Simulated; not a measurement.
# Bands, cutoff and cost in G0W0 for Ag2S (P2_1/c), part 2 of 2

Wanted: a G0W0 gap for Ag2S (P2_1/c) that is converged in bands and cutoff, or an estimate of the limit.

G0W0 on LDA, plane waves, PAW. Known limits of the many-body steps: not at the basis limit; d shell near the gap, gap tends to lie low; no spin-orbit coupling; coarse k mesh.

So far. Step 4 (1045 empty bands, screening to 160 eV): Against the run with 4×2×2 mesh, 485 empty bands, screening to 96 eV, the gap moves by +0.005 eV. Step 5 (Changing the frequency model: 4×2×2 mesh, 1045 empty …): Against the run with 4×2×2 mesh, 1045 empty bands, screening to 160 eV, the gap moves by +0.03 eV.

In doubt: one-shot GW on d or f shells is unsure (steps 2, 3, 4, 5, 6), so the values of those runs are not to be relied on.

### Step 6. Changing the files and raising the bands: 4×2×2 mesh, 1548 empty bands, screening to 208 eV, hard PAW files

Other atomic data (hard PAW) test the pseudisation: the cutoff goes from 420 to 510 eV, with the same valence electrons. Bands and screening cutoff change too, so the step is no clean test of the files.

input.yaml

```yaml
crystal:
  lattice:
    - [4.231, 0.0, 0.0]
    - [0.0, 6.93, 0.0]
    - [-2.9302236439, 0.0, 7.7552644279]
  atoms:
    - { symbol: Ag, position: [0.4562, 0.9831, 0.6925] }
    - { symbol: Ag, position: [0.5438, 0.4831, 0.8075] }
    - { symbol: Ag, position: [0.5438, 0.0169, 0.3075] }
    - { symbol: Ag, position: [0.4562, 0.5169, 0.1925] }
    - { symbol: Ag, position: [0.8535, 0.6787, 0.5638] }
    - { symbol: Ag, position: [0.1465, 0.1787, 0.9362] }
    - { symbol: Ag, position: [0.1465, 0.3213, 0.4362] }
    - { symbol: Ag, position: [0.8535, 0.8213, 0.0638] }
    - { symbol: S, position: [0.2388, 0.762, 0.8694] }
    - { symbol: S, position: [0.7612, 0.262, 0.6306] }
    - { symbol: S, position: [0.7612, 0.238, 0.1306] }
    - { symbol: S, position: [0.2388, 0.738, 0.3694] }
kpoints:
  mp_grid: { grid: [4, 2, 2] }
hamiltonian:
  xc: lda
  pseudopotentials: { kind: paw, source: dft }
scf:
  occupations: { method: fixed }
gw:
  n_empty_bands: 1548
  ecut_chi: 208.0
  qp_bands: [v4, c4]
  qp_kpoints: band_edges
  screening: { model: contour_deformation }
```

On the command line:

```sh
dft run input.yaml --threads 3 --pin off --max-ram 92160MiB --backend cuda --events-out ev --progress --plain --runs-dir out --devices 1 --max-vram 13GiB
```

Numbers of over 12 decimals in the logs are rounded to 6 here.

What it wrote:

```text
GPUs: using 1 of 1 available (devices: 1).
[...]
GPU FFT provider: cuFFT
GPU libraries: cuBLAS 13.8.2, cuFFT 12.4.0, cuSOLVER 12.3.4
Crystal: 12 atoms, lattice volume = 227.391 Å³
Basis set: ecut = 510 eV, 5955 PW (Γ)
Bands: 106, of which v1, the nominal top of the filled ones, is band 88 counted from 1 (87 counted from 0)
Symmetry: 4 space group operations
[...]
k-points: 12 of 16
[...]
0    92     15.6196   -12.4520    -4.3034   -17.0411  0.7507    15.9084    15.9051  root
[...]
11    89     15.0005   -10.7417    -4.1096   -15.0756  0.7553    15.2268    15.2248  root
    11    90     15.0005   -10.7417    -4.1096   -15.0756  0.7553    15.2268    15.2248  root
    11    91     15.6314   -11.2431    -4.1121   -15.5672  0.7523    15.8442    15.8434  root
    11    92     15.6314   -11.2431    -4.1121   -15.5672  0.7523    15.8442    15.8434  root
[key lines of the parts left out:]
SCF converged after 9 iterations
Free energy (F): -63240.947649 eV
Fermi energy:    12.765033 eV
```

The job ended after 3 min (1 × NVIDIA H100 80GB HBM3 (shared by 6 runs) with 3 threads of AMD EPYC 7R13 (Zen 3), shared host; peak memory 7.9 GiB; 5.1 min of CPU time).

This step gave:

```
bands summed                                 : 1636
RPA ε∞ on this mesh (eigenvalues)            : 15.74, 16.81, 23.75
plane waves in the screening matrix          : 1531
G0W0 gap on the mesh                         : 0.9798 eV
k of the valence top                         : 0, 0, 0
k of the conduction bottom                   : 0, 0, 0
starting gap on the mesh                     : 0.6000 eV
least direct G0W0 gap on the computed points : 0.9798 eV
```

Against the run with 4×2×2 mesh, 1045 empty bands, screening to 160 eV, the gap moves by +0.001 eV.

### Step 7. The runs together

Times are wall times on 1 × NVIDIA H100 80GB HBM3 (shared by 6 runs) with 3 threads of AMD EPYC 7R13 (Zen 3), shared host, good to a factor of about two.

```csv
mesh,files,frequency,bands summed,cutoff (eV),start (eV),G0W0 (eV),time,host memory (GiB)
4×2×2,default PAW,contour deformation,259,48,0.599,0.957,18 s,1.5
4×2×2,default PAW,contour deformation,573,96,0.599,0.974,27 s,2.2
4×2×2,default PAW,contour deformation,1133,160,0.599,0.978,2.6 min,4.4
4×2×2,default PAW,plasmon pole,1133,160,0.599,1.004,2.6 min,5.2
4×2×2,hard PAW,contour deformation,1636,208,0.600,0.980,3 min,7.9
```

The parts of the quasiparticle energy at the two band edges (eV; QP = start + Σx + Σc − Vxc):

```csv
run,edge,start,Σx,Σc,Vxc,Z,QP
259 bands,valence top,11.70,-25.46,3.18,-22.56,0.74,11.99
259 bands,conduction bottom,12.30,-20.40,-1.18,-22.22,0.75,12.94
573 bands,valence top,11.70,-25.46,2.84,-22.56,0.73,11.65
573 bands,conduction bottom,12.30,-20.40,-1.49,-22.22,0.74,12.63
1133 bands,valence top,11.70,-25.46,2.65,-22.56,0.73,11.46
1133 bands,conduction bottom,12.30,-20.40,-1.68,-22.22,0.74,12.44
```

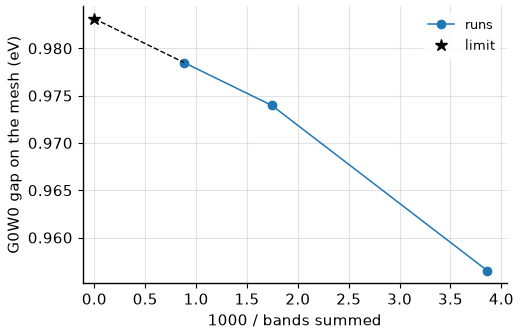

The gap against one over the number of bands; the dashed line carries the two highest rungs to the limit.

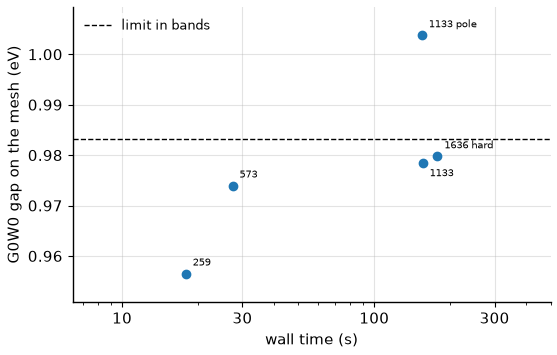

Result against wall time.

### Step 8. Results

```yaml
259_bands_48_ev: 0.957 eV
573_bands_96_ev: 0.974 eV
1133_bands_160_ev: 0.978 eV
estimated_limit_in_bands_and_cutoff: 0.98 eV
mesh_and_start: 4×2×2, LDA
```

In words: A line in one over the bands through the two highest rungs gives 0.98 eV, +0.005 eV from the top rung; the pair below gives 0.99 eV, so the series converges faster than that law. The rungs stand 0.03 eV (259 bands), 0.01 eV (573 bands) and 0.00 eV (1133 bands) from it. From 259 to 1133 bands the gap moves by +0.02 eV while the time grows 8.7-fold. Σc changes by −0.52 eV at the valence top and −0.50 eV at the conduction bottom, so the levels themselves move more than the gap between them. The plasmon-pole model gives +0.03 eV against contour deformation, 7 % of the correction, and saved no time in this program. With hard PAW files and 1636 bands the gap is 0.98 eV; the line for the default PAW files gives 0.98 eV at that count, a difference of −0.0002 eV that holds the line's own error too. The cheapest rung within 0.1 eV of this estimate is that with 259 bands (18 s). The 4×2×2 mesh is coarse for this cell (its supercell is 14 Å along the shortest edge). The RPA ε∞ on it, from the LDA start, is 15.78, 16.85 and 23.84; such meshes misread the long-range screening, most where the gap is narrow. A d shell, filled or nearly so, lies near the gap. One-shot GW converges very slowly in bands there, not always from below, and on a semilocal start the gap tends to come out low; starts rich in exact exchange can overshoot instead. The many-body steps are scalar-relativistic: spin-orbit coupling is not in them.

[Paths, hosts, dates, memory and timing lines, banners, echoed tables and standing remarks are left out of the program output.]

[Logs are printed without paths, hosts, clocks, repeated set-up lines and the standing remarks that a program may print on its own settings, such as how far it seeks lower states.]

[Runs of the session that timed out or met a known fault of the program may be left out.]

[Cells called generated may have been cut or substituted from an entry of the Crystallography Open Database or the Materials Project.]

[Hosts, paths, dates, database ids (printed as entryN), source tags and the programs' standing remarks are cut or masked in the printed files.]
